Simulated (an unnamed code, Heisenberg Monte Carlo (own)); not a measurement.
## NiS in P6_3mc, not its usual structure: checking a spin model with pencil and paper

Given the computed couplings of NiS in P6_3mc, not its usual structure, work out by hand what they imply, and check the program's own numbers.

Main program and level: unnamed code; PBEsol with U = 6 eV on Ni d; plane-wave spin-polarised DFT, collinear, PAW, exchange couplings from one run's states; PAW set soft_1.

In doubt: warnings of the run leave room for a lower electronic state (unnamed code), so energies may not be the lowest and differences between runs may mislead; couplings from runs with rigid moments are approximate, which bears on exchange couplings and what follows from them.

## 1. The structure

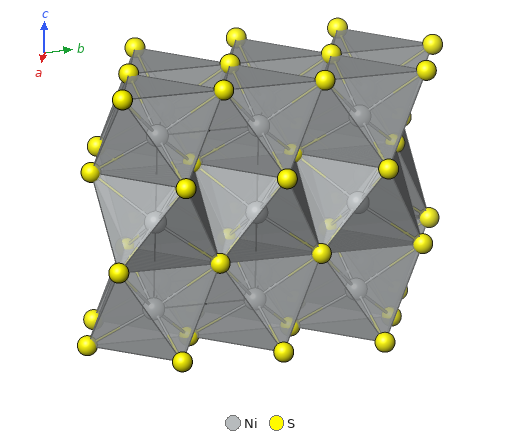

The starting structure, seen slightly off an axis (nickel light grey, sulfur yellow). 1×2×1 cells are drawn. Some periodic images of atoms are drawn too.

## 2. What the run gave

Input file input.yaml:

```yaml
crystal:
  lattice:
    - [3.4456, 0.0, 0.0]
    - [-1.7228, 2.9839771313, 0.0]
    - [0.0, 0.0, 5.405]
  atoms:
    - { symbol: Ni, position: [0.0, 0.0, 0.0], spin: 1.3 }
    - { symbol: Ni, position: [0.0, 0.0, 0.5], spin: -1.3 }
    - { symbol: S, position: [0.3333333333, 0.6666666667, 0.275] }
    - { symbol: S, position: [0.6666666667, 0.3333333333, 0.775] }
magnetization:
  spin_polarized: true
kpoints:
  mp_grid: { grid: [10, 10, 6] }
  band_path:
    path:
      - [0.0, 0.0, 0.0]
      - [0.5, 0.0, 0.0]
      - [0.3333333333, 0.3333333333, 0.0]
      - [0.0, 0.0, 0.0]
      - [0.0, 0.0, 0.5]
      - [0.5, 0.0, 0.5]
      - [0.3333333333, 0.3333333333, 0.5]
    npoints: 11
hamiltonian:
  xc: pbesol
  hubbard:
    sites: [{ species: Ni, l: d, u_eff: 6.0, starting_ns: occupation_matrices }]
    projectors: ortho-atomic
  pseudopotentials: { kind: paw, paw: { folder: soft_1 }, xc_functional: pbe }
scf:
  occupations: { method: fermi_dirac, width: 0.05 }
  lower_state_search: "off"
output:
  write_bands: true
  eigenstates:
    nscf_kmesh: { grid: [10, 10, 6] }
    top_band: c48
    exchange_couplings: { magnetic: [{ species: Ni }] }
checkpoint:
  read: ground.run
```

Command:

```console
$ dft run input.yaml --threads 4 --pin off --max-ram 8192MiB --backend cpu --events-out ev --progress --plain --runs-dir out
```

Numbers of over 12 decimals in the logs are rounded to 6 here.

The program printed:

```text
[...]
k-point 1 ↑: bands = [... 20 lower, 9.8594, 11.2402, 11.4697, 11.4697, 13.9676, 13.9676, 16.2921, 16.9028, ... 3 higher]
  k-point 2 ↑: bands = [... 20 lower, 9.6022, 10.1600, 11.8558, 11.8558, 13.8802, 13.8802, 16.8484, 17.6105, ... 3 higher]
  k-point 171 ↓: bands = [... 20 lower, 9.1042, 9.3336, 10.7084, 11.2023, 13.0248, 13.7056, 15.7552, 15.8531, ... 3 higher]
Occupation matrices written to <dir>
[key lines of the parts left out:]
SCF converged after 24 iterations
Magnetization: 0.0000 μB (24.0000 up, 24.0000 down)
Free energy (F): -13376.756328 eV
Fermi energy:    12.392708 eV
```

It took 7.3 min on 4 threads of Intel Xeon Platinum 8375C at 2.90GHz (Ice Lake), shared host; peak memory 1.9 GiB.

This run about the antiferromagnetic state, at constrained moments, gave the couplings below. The convention is E = −Σ J_ij e_i·e_j over ordered pairs of unit vectors, so every pair counts twice and J > 0 favours parallel moments. The Ni atoms that carry the moments see the same couplings, so one of them stands for all; s is +1 for neighbours whose moment is parallel in this state and −1 for opposed ones.

```csv
distance (Å),neighbours z,s,J (meV)
2.70,2,-1,-8.39
3.45,6,+1,1.8
4.38,12,-1,-5.3
5.41,2,+1,-0.0863
5.97,6,+1,-0.0584
6.41,12,+1,0.371
6.55,6,-1,-0.0417
6.55,6,-1,0.0951
6.89,6,+1,-0.379
7.40,12,-1,-0.0546
8.05,6,+1,0.285
8.05,6,+1,-1.54
8.11,2,-1,-0.234
8.76,12,+1,0.255
```

Shells beyond 8.76 Å are left out: from this cut on the running sum stays, over the next shells, within 2.5 % of the sum out to 10.6 Å, so closeness to the program's value is partly built in; the exercise shows the formula.

## 3. The molecular field

In mean field each spin sees h = 2 J₀ m along its own direction, with J₀ = Σ z s J (the 2 comes from counting each pair twice). For classical unit spins m = coth x − 1/x with x = h/k_BT, which is x/3 for small x, so order sets in at k_BT = 2 J₀/3.

| distance (Å) | z × s × J | term (meV) | running J₀ (meV) | 2 J₀/3k_B (K) |
| --- | --- | --- | --- | --- |
| 2.70 | 2 × (-1) × (-8.39) | 16.8 | 16.8 | 130 |
| 3.45 | 6 × (+1) × (1.8) | 10.8 | 27.6 | 213 |
| 4.38 | 12 × (-1) × (-5.3) | 63.6 | 91.2 | 705 |
| 5.41 | 2 × (+1) × (-0.0863) | -0.173 | 91.0 | 704 |
| 5.97 | 6 × (+1) × (-0.0584) | -0.350 | 90.7 | 701 |
| 6.41 | 12 × (+1) × (0.371) | 4.45 | 95.1 | 736 |
| 6.55 | 6 × (-1) × (-0.0417) | 0.250 | 95.4 | 738 |
| 6.55 | 6 × (-1) × (0.0951) | -0.571 | 94.8 | 733 |
| 6.89 | 6 × (+1) × (-0.379) | -2.27 | 92.5 | 716 |
| 7.40 | 12 × (-1) × (-0.0546) | 0.655 | 93.2 | 721 |
| 8.05 | 6 × (+1) × (0.285) | 1.71 | 94.9 | 734 |
| 8.05 | 6 × (+1) × (-1.54) | -9.24 | 85.6 | 663 |
| 8.11 | 2 × (-1) × (-0.234) | 0.468 | 86.1 | 666 |
| 8.76 | 12 × (+1) × (0.255) | 3.06 | 89.2 | 690 |

With k_B = 0.08617 meV/K: T = 2 × 89.17 / (3 × 0.08617) = 690 K. The program, summing all shells, gives 695 K.

## 4. A check against total energies

The energy of a collinear order is −Σ z s J a spin, with the signs s of that order. Summed by program over every pair out to 10.6 Å, against the free energies of self-consistent runs at a smearing of 0.05 eV (meV a magnetic atom, above «antiferro +−»; q in fractions of the reciprocal vectors of the smallest cell):

| typed order | from the couplings | self-consistent | largest moment (μB) |
| --- | --- | --- | --- |
| antiferro q=(0,0,1/2) +−+− | 81.3 | 98.7 | 1.36 |
| antiferro q=(0,1/2,0) +−+− | 87.7 | 113 | 1.29 |
| antiferro q=(0,1/2,0) +−−+ | 94.6 | 120 | 1.37 |
| ferro ++ | 164 | 272 | 1.38 |

## 5. What came out

* J₀ from the table: 89.2 meV
* mean-field temperature by hand: 690 K
* mean-field temperature of the program: 695 K

**Reading.** The table gives J₀ = 89.2 meV and a mean-field temperature of 690 K, 0.79 % from the program's value. Summed by distance, the neighbours at 4.38 Å support the order most, with 63.6 meV. The negative terms, 5 of 14, work against the order and lower J₀ by 12.6 meV together. The couplings miss the energies of the other orders by up to 40 %; leaving out the last 1 Å of pairs moves the sums by up to 0.410 meV. Fluctuations lower the estimate: 561 K by Tyablikov, 536 K by Monte Carlo (own code), smoothed heat-capacity peak and 604 K by its susceptibility peak, against 695 K in mean field.

**Limits.** In sibling runs with other settings (the kind of rotation, the Hubbard U and strain; 11 of 11 at rigid moments) the mean-field temperature, where this order stays the lowest by its couplings, runs from 539 to 798 K. This exercise is set only for crystals whose listed pairs give the program's mean-field value within 4 %, so that agreement is no test of the method. Temperatures are for classical spins of fixed length. The cell is a database entry; whether it is the phase that this substance takes at low temperature was not checked, so the results belong to this structure alone. The program's own search for lower states was off in the run that this rests on.

[Logs and program files are shortened in this print: banners, set-up blocks, solver, clock and traceback lines can be left out without a mark of their own.]

[Logs are printed without paths, hosts, clocks, repeated set-up lines and the standing remarks that a program may print on its own settings, such as how far it seeks lower states.]

[Hosts, paths, dates, database ids (printed as entryN), source tags and the programs' standing remarks are cut or masked in the printed files.]

[Where a cell is said to come from a database of computed structures, the database is the Materials Project.]
